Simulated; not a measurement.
**Single-point calculation, with input and output: SiO₂**

SiO₂ (I-42d, 6 atoms in the cell), computed with DFT PBE, scalar-relativistic, plane waves, PAW, no spin polarisation.

The structure derives from a Materials Project entry. Figures and captions count atoms from 1; the log counts them from 0 in places.

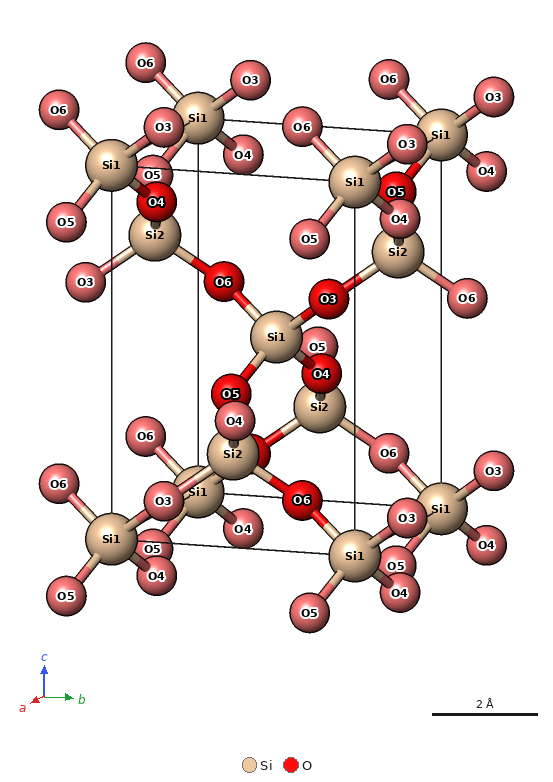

*The structure as given in the input (ball-and-stick view of the cell 2 times as large as that of the calculation, set on its symmetry axes, seen slightly off an axis; neighbours outside the cell are drawn fainter; atoms are numbered from 1 in the order of the input).*

Near neighbours in the crystal (not all of them lie inside the picture): Si has 4 O at 1.61 Å; O has 2 Si at 1.61 Å.

Input file:
```yaml
crystal:
  lattice:
    - [-2.4772904627, 2.4772904627, 3.6556712422]
    - [2.4772904627, -2.4772904627, 3.6556712422]
    - [2.4772904627, 2.4772904627, -3.6556712422]
  atoms:
    - { symbol: Si, position: [0.0, 0.0, 0.0] }
    - { symbol: Si, position: [0.75, 0.25, 0.5] }
    - { symbol: O, position: [0.375, 0.22178613, 0.34678613] }
    - { symbol: O, position: [0.97178613, 0.625, 0.84678613] }
    - { symbol: O, position: [0.77821387, 0.125, 0.15321387] }
    - { symbol: O, position: [0.875, 0.02821387, 0.65321387] }
basis:
  ecutwfc: 420
kpoints:
  mp_grid: { grid: [6, 6, 6] }
hamiltonian:
  xc: pbe
scf:
  occupations: { method: gaussian, width: 0.1 }
output:
  forces: true
  stress: true
  eigenvalues: true
```

Run as:
```bash
dft run input.yaml --threads 8 --pin off --max-ram 16384MiB --backend cpu --events-out ev --progress --plain --runs-dir out
```

What the program printed:
```
Engine: dft, x86_64-unknown-linux-gnu
Pseudopotentials: kind: paw
Pseudopotential: Si, paw, valence charge 4, recommended cutoff 420 eV (normal), Si.paw
Pseudopotential: O, paw, valence charge 6, recommended cutoff 420 eV (normal), O.paw
Functional definition: PBE
  parameter kappa = 0.804
  parameter beta = 0.06672455060314922
  exchange = pbe_x(kappa = kappa, mu = beta*pi^2/3)
  correlation = pbe_c(beta = beta)
Crystal: 6 atoms, lattice volume = 89.739 Å³
Basis set: ecut = 420 eV, 1769 PW (Γ), exchange–correlation on 72×72×72 points (8 copies of the dense FFT grid, shifted against one another)
Bands: 22, of which v1, the nominal top of the filled ones, is band 16 counted from 1 (15 counted from 0)
Symmetry: 8 space group operations
Space group: I-42d (ITA 122), of the structure as read, at distance tolerance 4.5e-5 Å
k-points: 30 of 216 (time reversal used)
Non-local potential: Si, projectors of the file, l = 0: 2, l = 1: 2, l = 2: 2
Non-local potential: O, projectors of the file, l = 0: 2, l = 1: 2, l = 2: 1
PAW form: soft (Blöchl's): semilocal exchange-correlation on the pseudo side does not see the compensation charge
PAW one-centre angular grid: Si, 110 points (default); XC on 64 Gauss nodes
PAW one-centre angular grid: O, 110 points (default); XC on 64 Gauss nodes
Initial density: superposition of atomic densities (neutral atoms: chi_scale 0, normalization atom), corrected by the library's trained network
Initial wavefunctions: pseudopotential atomic-orbital guess
Functional: x = pbe(κ = 0.804, μ = 0.2195149727645171), c = pbe(β = 0.06672455060314922)
SCF iter   1: F=—  HF=-3548.172078 eV  |F-HF|=—  |Δ(HF+E_count)|=         —  Δρ=8.94e-4  dr2=1.65e-4  ethr=1.77e-3  ⟨swp⟩=6.4  Hψ=3925  notcnv=0
preconditioner: auto → none  [insulator: Δε(μ)=5.923 eV  Ē_g=16.695 eV  σ=0.100 eV  W_gap=1.00  n_scr=14 (ndim 8)  ℏωp=22.2 eV  f_vac=0.253  D(μ)=0.00/eV (n_scr^D=0)  ε∞_Penn≈2.8]
SCF iter   2: F=—  HF=-3548.174032 eV  |F-HF|=—  |Δ(HF+E_count)|=   1.95e-3  Δρ=4.81e-4  dr2=5.60e-5  ethr=5.17e-7  ⟨swp⟩=2.7  Hψ=1481  notcnv=0
SCF iter   3: F=—  HF=-3548.174557 eV  |F-HF|=—  |Δ(HF+E_count)|=   5.25e-4  Δρ=1.89e-4  dr2=2.09e-5  ethr=1.75e-7  ⟨swp⟩=2.0  Hψ=1090  notcnv=0
automatic band count: iteration 3 solves 21 bands in place of 22: the levels show a gap, and the empty bands left out lie too high to hold charge; the band table lists the bands solved (type scf.n_extra_bands for more)
SCF iter   4: F=—  HF=-3548.174556 eV  |F-HF|=—  |Δ(HF+E_count)|=   2.89e-7  Δρ=5.80e-5  dr2=1.33e-6  ethr=6.53e-8  ⟨swp⟩=2.0  Hψ=1005  notcnv=0
SCF iter   5: F=—  HF=-3548.174556 eV  |F-HF|=—  |Δ(HF+E_count)|=   4.37e-8  Δρ=2.78e-5  dr2=2.99e-7  ethr=4.16e-9  ⟨swp⟩=2.0  Hψ=979  notcnv=0
SCF iter   6: F=-3548.174556 eV  HF=-3548.174556 eV  |F-HF|=2.42e-9  |Δ(HF+E_count)|=   1.14e-8  Δρ=2.08e-6  dr2=1.15e-9  ethr=3.13e-10  ⟨swp⟩=8.2  Hψ=3023  notcnv=0
SCF 1 converged in 6 iterations: F = -3548.174556 eV  dr2 = 1.15e-9
  greatest PAW one-centre occupation: 0.862 electrons in one spin orbital (limit 2), on the O atom at site 3 (counted from 0), in its partial waves of l = 0
```

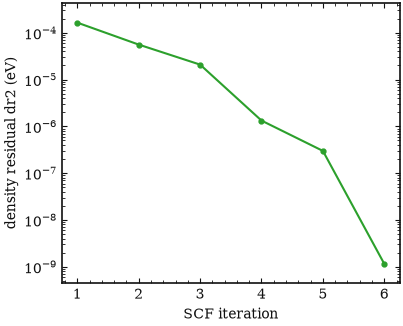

*Convergence of the self-consistent field: density residual dr2 against the SCF iteration.*

The residual falls at every step.

```
SCF converged after 6 iterations
Free energy (F): -3548.174556 eV
Harris-Foulkes:  -3548.174556 eV  (|F-HF|=2.42e-9)
Internal energy: -3548.174556 eV  (E = F + TS)
E sigma→0 (E₀):  -3548.174556 eV
Fermi energy:    3.750704 eV
--- Per-component energies (eV) ---
  E_band       = -188.698934
  E_kinetic    = 806.093515
  E_local      = -2347.399521  (includes V_loc(G=0)·N_el)
  E_nonlocal   = 240.760077
  E_hartree    = 869.871101
  E_xc         = -408.731342
  E_vxc        = -474.414236  (∫ρ·V_xc dr)
  E_paw        = -1662.771787  (= ΣΔE_a)
  E_vpaw       = -153.491118  (= ΣTr[D̂ρ^β])
  E_aug_tail   = 0.010485  (compensation charges beyond the density's cutoff)
  E_ewald      = -1046.007085
  E_smearing   = -0.000000  (= −TS)
  E_closure    = 0.000000  (closes the sum)
  Σ components = -3548.174556   (vs F -3548.174556, Δ=0.00e0)
--- Forces (eV/Å), atoms counted from 1 ---
  atom   1  Si     0.00000000    -0.00000000    -0.00000000
  atom   2  Si     0.00000000     0.00000000     0.00000000
  atom   3  O      0.27066647     0.00000000     0.00000000
  atom   4  O     -0.00000000     0.27066647     0.00000000
  atom   5  O     -0.00000000    -0.27066647     0.00000000
  atom   6  O     -0.27066647    -0.00000000    -0.00000000
  max |Σ_I F_I| component: 5.55e-17 eV/Å
--- Stress (GPa, compression-positive) ---
        4.485179      -0.000000       0.000000
       -0.000000       4.485179       0.000000
        0.000000       0.000000       4.350596
  P = ⅓ Tr σ = 4.4403 GPa (44.403 kbar)
--- Band table (eV; the first three rows and the last of 30) ---
  k-point 0: bands = ["-18.4141", "-16.3331", "-16.3331", "-16.2736", "-8.4161", "-4.7146", "-4.7146", "-4.4476", "-1.7436", "-1.3125", "-0.8053", "-0.8053", "-0.7512", "0.0910", "0.7878", "0.7878", "6.7124", "9.6552", "11.4610", "11.4610", "11.5252"]
  k-point 1: bands = ["-18.3015", "-16.5149", "-16.3396", "-16.2875", "-8.1328", "-4.9502", "-4.5785", "-4.3128", "-1.8173", "-1.2211", "-1.1137", "-0.8553", "-0.8175", "0.1337", "0.7057", "0.7100", "7.2873", "9.9940", "10.7681", "11.2446", "12.2649"]
  k-point 2: bands = ["-17.9806", "-16.9653", "-16.3495", "-16.3191", "-7.3941", "-5.5538", "-4.2617", "-4.0991", "-1.9604", "-1.5894", "-1.1666", "-1.1464", "-0.6395", "0.1134", "0.5199", "0.5532", "8.6335", "10.4642", "10.5827", "11.1194", "12.2674"]
  k-point 29: bands = ["-17.4936", "-17.4936", "-16.3666", "-16.3666", "-6.2639", "-6.2639", "-4.1328", "-4.1328", "-1.6989", "-1.6989", "-1.2958", "-1.2958", "-0.6842", "-0.6842", "0.4703", "0.4703", "9.7200", "9.7200", "11.0865", "11.0865", "12.5098"]
```

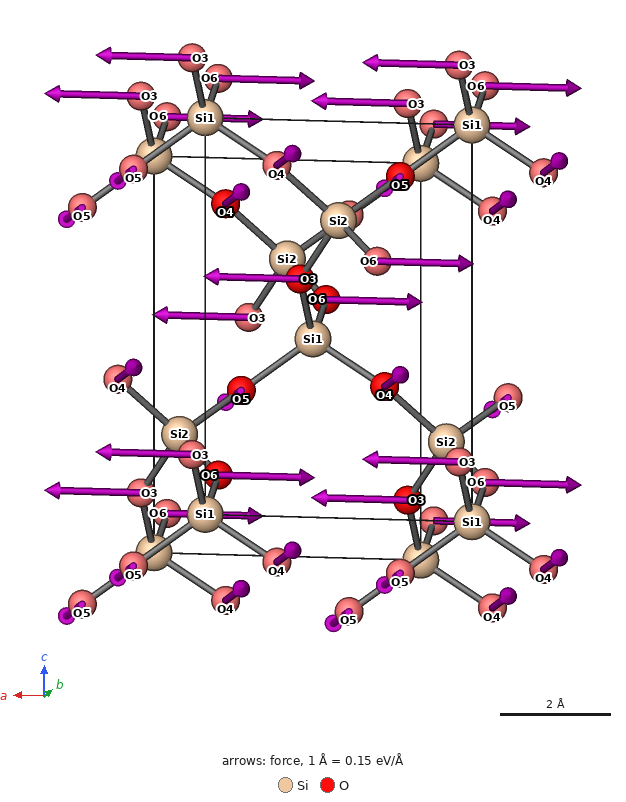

*Forces on the atoms as pink arrows (ball-and-stick view of the cell 2 times as large as that of the calculation, set on its symmetry axes, seen at an oblique angle; neighbours outside the cell are drawn fainter; atoms are numbered from 1 in the order of the input).*

The largest act on all 4 O atoms (0.27 eV/Å). The geometry is not a stationary point of this energy.

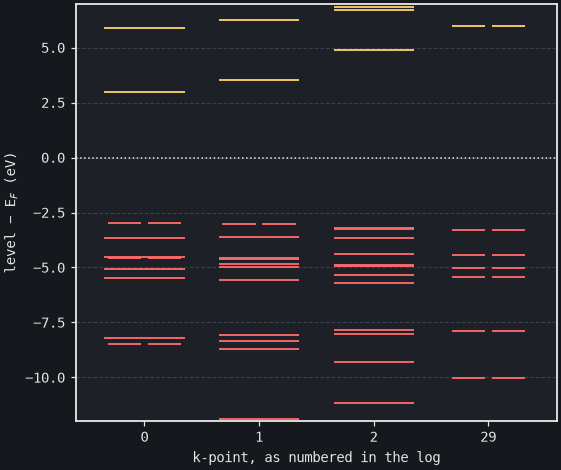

*Kohn–Sham levels near the Fermi level (dotted) at the few k-points that the log prints; levels within 0.02 eV of each other stand side by side.*

Among these points the highest filled and lowest empty levels are 5.92 eV apart, which is the gap on the mesh.

Results in brief:

| quantity | value |
| --- | --- |
| outcome | converged |
| space group (tolerance 0.01 Å) | I-42d (122) |
| electrons treated | 32 |
| free energy | −3548.1746 eV |
| Fermi energy | 3.751 eV |
| gap on the k-point mesh | 5.92 eV |
| pressure | 4.44 GPa |
| largest force (length of the vector) | 0.271 eV/Å |
| hardware | 8 threads of Intel Xeon (Granite Rapids), 32 GiB of memory available, shared host |
| wall time | 0.67 s (CPU time 3.6 s) |
| peak memory | 0.45 GiB |
